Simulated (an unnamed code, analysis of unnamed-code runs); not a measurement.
# A hop of Ca in CaSeO3 (P2_1/c), charge 0, part 2 of 3

How high is the barrier when Ca changes place in CaSeO3 (P2_1/c)? The case: V_Ca hop (3.8 Å), charge 0, in a cell of 40 host atoms with 1 Ca taken out.

unnamed code; plane-wave PAW DFT, r2SCAN; nudged elastic band between two relaxed defect structures.

So far: The starting structure; Relaxation of the start point, charge 0.

## (2) Relaxation of the start point, charge 0 (continued)

Level of this step: plane-wave PAW DFT, r2SCAN; relaxation of all atoms of a defect supercell (unnamed code).

Relaxation path:

```
step  energy less that of the first step (eV)  largest force component (eV/Å)
   1                                   0.0000                          3.0873
   2                                  -0.9909                          1.1698
   3                                  -1.2910                          0.2521
   4                                  -1.2578                          0.3923
   5                                  -1.3431                          0.1162
   6                                  -1.3368                          0.2468
   7                                  -1.3571                          0.0342
   8                                  -1.3584                          0.0290
   9                                  -1.3588                          0.0155
```

Relaxation steps 4, 6 were tried and not accepted.

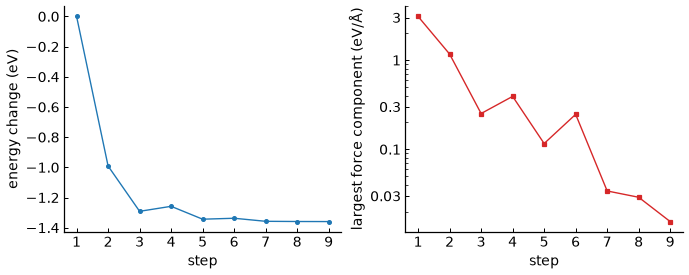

Energy and largest force along the relaxation.

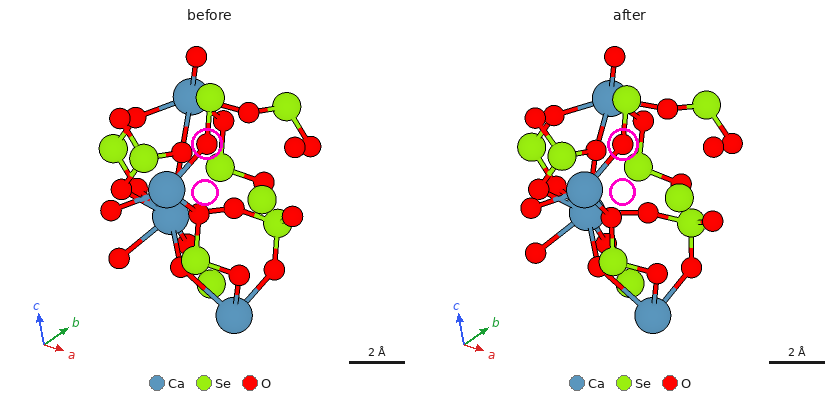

Before and after: the atoms that start within 5 Å of the centre. O23, which moves most, is ringed if it is among them. A ring with no atom in it marks the middle of the ideal hop. Bonds to atoms that aren't drawn are left out.

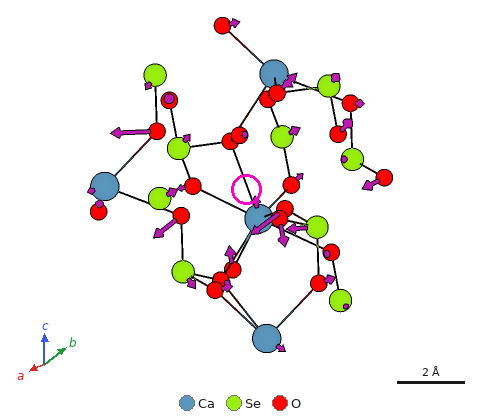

Displacements in the relaxation from the typed sites near the centre, exaggerated, the mean shift taken out; the longest in the cell stands for 0.38 Å. A ring marks the middle of the ideal hop wherever no atom is near it. Bonds to atoms that aren't drawn are left out.

The atoms that moved most (Å, from the sites as typed, ahead of the random displacement, the mean shift of all atoms taken out):

| atom | dx | dy | dz | length |
| --- | --- | --- | --- | --- |
| O23 | 0.327 | 0.044 | 0.180 | 0.376 |
| O28 | 0.303 | -0.094 | -0.013 | 0.317 |
| O19 | 0.213 | -0.184 | -0.009 | 0.282 |
| O30 | -0.165 | -0.162 | 0.020 | 0.232 |
| O35 | 0.107 | 0.070 | -0.192 | 0.231 |
| O17 | -0.089 | 0.180 | 0.021 | 0.202 |
| Se10 | 0.150 | -0.075 | 0.102 | 0.196 |
| O24 | 0.187 | 0.037 | 0.016 | 0.191 |

Final coordinates:

```xyz
39
Lattice="6.3984 6.7953 -0.0103 -6.3984 6.7953 0.0103 -4.9408 0.0000 6.5249" Properties=species:S:1:pos:R:3 pbc="T T T"
Ca   -1.6099    5.9291    0.7220
Ca    4.8958    5.9331    0.8236
Ca   -4.0977    4.2503    4.1808
Ca   -3.9843   11.0153    4.0571
Ca   -0.9977    2.4807    2.4004
Ca   -0.7984    9.3495    2.3973
Ca   -9.8542    7.6971    5.7167
Se   -6.7805    9.1945    5.9121
Se   -0.4495    9.0665    5.8725
Se   -4.1085    7.8235    2.7343
Se    2.2005    7.8487    2.5941
Se   -7.0300    5.7303    3.9315
Se   -0.7008    5.6409    3.7900
Se   -4.6044    4.5337    0.6105
Se    1.7001    4.4982    0.6632
O    -6.0173    2.8524    4.5060
O    -6.0243    9.8021    4.5120
O    -7.9156    6.2909    5.2645
O    -1.2623    6.0404    5.2938
O    -1.8653    4.6180    3.1009
O    -1.7485   11.5129    3.1152
O    -3.5822    7.3372    1.2048
O     3.2605    7.4094    1.3978
O    -6.9895    7.0214    2.8383
O    -0.8795    6.9766    2.7756
O     0.9519    3.8513    2.0636
O     1.0417   10.8136    2.0432
O    -3.8589    6.5111    3.7067
O     2.1494    6.5448    3.6965
O    -4.4614    5.3735    6.4237
O    -4.3015   12.3914    6.4205
O    -3.1764    3.1885    6.1091
O    -3.2609   10.0592    6.0561
O    -3.1982    2.1076    3.5378
O    -3.0071    9.0030    3.1986
O    -0.6898    1.3056    0.1197
O    -0.8265    8.0959    0.1637
O    -1.8384    3.5707    0.4594
O    -1.7118   10.4584    0.5001
```

Neighbours of Ca3 at the end:

| atom | distance (Å) |
| --- | --- |
| O28 | 2.322 |
| O32 | 2.386 |
| O16 | 2.397 |
| O34 | 2.411 |
| O27 | 2.483 |
| O20 | 2.507 |
| O30 | 2.535 |
| Se15 | 3.137 |

This step gave:

```
free energy                                                                                       : -70231.6232 eV
smearing term TS                                                                                  : 0.007304 eV
largest move from the ideal geometry of this structure, a common shift of the far atoms taken out : 0.3764 Å
```

The relaxation gained 1.359 eV and ended with a largest force component of 0.016 eV/Å.

## (3) Relaxation of the end point, charge 0

The end point is relaxed in the same cell and settings, so that the two energies compare.

File q0.end/input.yaml:

```yaml
crystal:
  lattice:
    - [6.39837574, 6.79528022, -0.01026838]
    - [-6.39837574, 6.79528022, 0.01026838]
    - [-4.94075515, 0.0, 6.5249436]
  atoms:
    - { symbol: Ca, position: [0.3608041, 0.5109221, 0.12442367] }
    - { symbol: Ca, position: [0.8608041, 0.0109221, 0.12442367] }
    - { symbol: Ca, position: [0.639504, 0.488815, 0.875989] }
[... 6 atom lines left out ...]
    - { symbol: Se, position: [0.40377641, 0.75864813, 0.40235794] }
[... 1 atom line left out ...]
    - { symbol: Se, position: [0.09622359, 0.74135187, 0.59764206] }
    - { symbol: Se, position: [0.59622359, 0.24135187, 0.59764206] }
[... 1 atom line left out ...]
    - { symbol: Se, position: [0.50864813, 0.15377641, 0.09764206] }
[... 3 atom lines left out ...]
    - { symbol: O, position: [0.65659436, 0.2595043, 0.81289658] }
    - { symbol: O, position: [0.38566368, 0.29972367, 0.48099385] }
[... 7 atom lines left out ...]
    - { symbol: O, position: [0.38056157, 0.59147478, 0.56924733] }
[... 1 atom line left out ...]
    - { symbol: O, position: [0.45027633, 0.36433632, 0.98099385] }
[... 1 atom line left out ...]
    - { symbol: O, position: [0.34147478, 0.13056157, 0.93075267] }
[... 2 atom lines left out ...]
    - { symbol: O, position: [0.61433632, 0.70027633, 0.51900615] }
[... 1 atom line left out ...]
    - { symbol: O, position: [0.54972367, 0.63566368, 0.01900615] }
[... 1 atom line left out ...]
    - { symbol: O, position: [0.65852522, 0.86943843, 0.06924733] }
basis:
  ecutwfc: 500
  xc_grid: 2
hamiltonian:
  xc: r2scan
kpoints:
  mp_grid: { grid: [1, 1, 1] }
scf:
  occupations: { method: fermi_dirac, width: 0.01 }
  max_iter: 80
output:
  forces: true
relax:
  f_tol: 0.02
  max_steps: 70
  random_displacement: { amplitude: 0.03, seed: 6800 }
```

Run with:

```
> dft run input.yaml --threads 4 --pin off --max-ram 7536MiB --backend cpu --events-out ev --progress --plain --runs-dir out
```

Numbers of over 12 decimals in the logs are rounded to 6 here.

Log:

```text
[...]
Crystal: 39 atoms, lattice volume = 566.703 Å³
Basis set: ecut = 500 eV, 14363 PW (Γ), exchange–correlation on 144×144×120 points (8 copies of the dense FFT grid, shifted against one another)
Bands: 210, of which v1, the nominal top of the filled ones, is band 171 counted from 1 (170 counted from 0)
Symmetry: 1 space group operations
k-points: 1
[...]
SCF iter   1: F=—  HF=-70229.848713 eV  |F-HF|=—  |Δ(HF+E_count)|=         —  Δρ=1.98e-2  dr2=3.35e0  dr2_τ=1.86e0  ethr=1.77e-3  ⟨swp⟩=6.0  Hψ=864  notcnv=0  defer=20
[...]
SCF iter  17: F=-70230.294993 eV  HF=-70230.294998 eV  |F-HF|=5.08e-6  |Δ(HF+E_count)|=   3.28e-6  Δρ=2.98e-5  dr2=6.82e-6  dr2_τ=4.89e-7  ethr=2.92e-9  ⟨swp⟩=3.0  Hψ=581  notcnv=0
SCF 1 converged in 17 iterations: F = -70230.294993 eV  dr2 = 6.82e-6
[...]
- { symbol: Se, position: [0.996200, 0.333913, 0.920239] }
    - { symbol: Se, position: [0.407591, 0.759983, 0.407408] }
    - { symbol: Se, position: [0.909269, 0.252761, 0.399123] }
    - { symbol: Se, position: [0.104743, 0.729431, 0.599745] }
    - { symbol: Se, position: [0.608006, 0.245388, 0.595982] }
    - { symbol: Se, position: [0.001879, 0.652715, 0.102298] }
    - { symbol: Se, position: [0.485219, 0.166146, 0.082020] }
    - { symbol: O, position: [-0.019963, 0.409321, 0.689472] }
    - { symbol: O, position: [0.521090, 0.904605, 0.695573] }
    - { symbol: O, position: [0.164306, 0.755008, 0.811220] }
    - { symbol: O, position: [0.676231, 0.267319, 0.810084] }
    - { symbol: O, position: [0.401846, 0.289895, 0.476773] }
    - { symbol: O, position: [0.893298, 0.798775, 0.482637] }
    - { symbol: O, position: [0.343495, 0.747421, 0.186982] }
    - { symbol: O, position: [0.836666, 0.230088, 0.184022] }
[...]
- { symbol: O, position: [0.052488, 0.126918, 0.025321] }
    - { symbol: O, position: [0.550124, 0.644177, 0.023828] }
    - { symbol: O, position: [0.168506, 0.357906, 0.076156] }
    - { symbol: O, position: [0.645649, 0.887497, 0.067487] }
[key lines of the parts left out:]
SCF converged after 10 iterations
Free energy (F): -70231.623412 eV
Fermi energy:    5.527108 eV
```

Wall time 1.7 min (4 threads of Arm Neoverse V2, shared host); peak memory 0.94 GiB.

Step by step:

```
step  energy less that of the first step (eV)  largest force component (eV/Å)
   1                                   0.0000                          2.2189
   2                                  -0.9823                          1.2795
   3                                  -1.2592                          0.1969
   4                                  -1.1639                          0.3676
   5                                  -1.3138                          0.1994
   6                                  -1.2998                          0.6616
   7                                  -1.3236                          0.0329
   8                                  -1.3253                          0.0599
   9                                  -1.3273                          0.0331
  10                                  -1.3280                          0.0336
  11                                  -1.3281                          0.0252
  12                                  -1.3278                          0.0251
  13                                  -1.3284                          0.0068
```

Relaxation steps 4, 6, 12 were tried and not accepted.

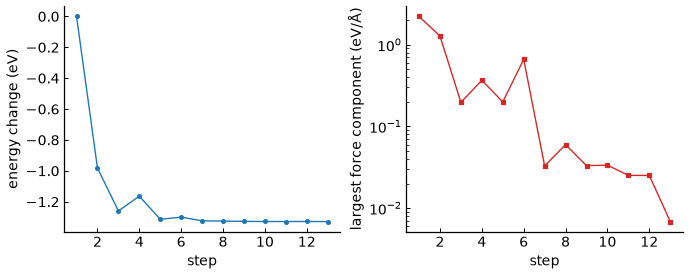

Energy and largest force along the relaxation.

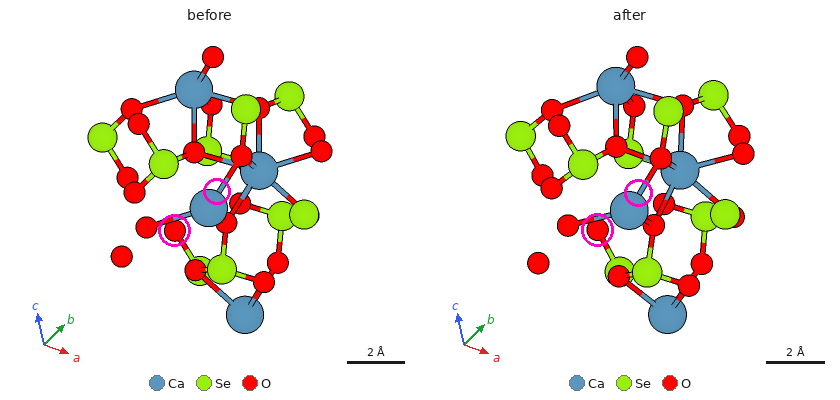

Before and after: the atoms that start within 5 Å of the centre. O27, which moves most, is ringed if it is among them. A ring with no atom in it marks the middle of the ideal hop. Bonds to atoms that aren't drawn are left out.

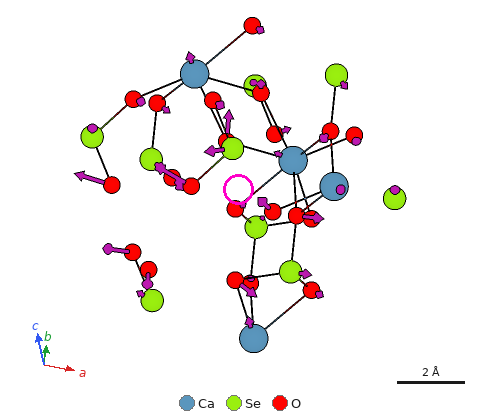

Displacements in the relaxation from the typed sites near the centre, exaggerated, the mean shift taken out; the longest in the cell stands for 0.38 Å. A ring marks the middle of the ideal hop wherever no atom is near it. Bonds to atoms that aren't drawn are left out.

The atoms that moved most (Å, from the sites as typed, ahead of the random displacement, the mean shift of all atoms taken out):

```csv
atom,dx,dy,dz,length
O27,-0.327,0.039,-0.182,0.376
O32,-0.305,-0.101,0.020,0.322
O16,-0.218,-0.181,0.013,0.284
O34,0.165,-0.159,-0.022,0.231
O30,-0.109,0.067,0.181,0.222
O19,0.089,0.187,-0.022,0.208
Se15,-0.152,-0.075,-0.105,0.199
O20,0.187,0.044,-0.031,0.194
```

Neighbours of Ca3 at the end:

```
atom  distance (Å)
 O28         2.329
 O33         2.367
 O30         2.396
 O19         2.414
 O37         2.476
 O23         2.495
 O35         2.750
Se10         3.197
```

This step gave:

```yaml
free_energy: -70231.6234 eV
smearing_term_ts: 0.007474 eV
largest_move_from_the_ideal_geometry_of_this_structure_a_common_shift_of_the_far_atoms_taken_out: 0.3688 Å
```

The relaxation gained 1.328 eV and ended with a largest force component of 0.0068 eV/Å. The end lies within 1 meV of the start.

[end of part 2 of 3]

[Logs are printed without paths, hosts, clocks, repeated set-up lines and the standing remarks that a program may print on its own settings, such as how far it seeks lower states.]

[Hosts, paths, dates, database ids (printed as entryN), source tags and the programs' standing remarks are cut or masked in the printed files.]
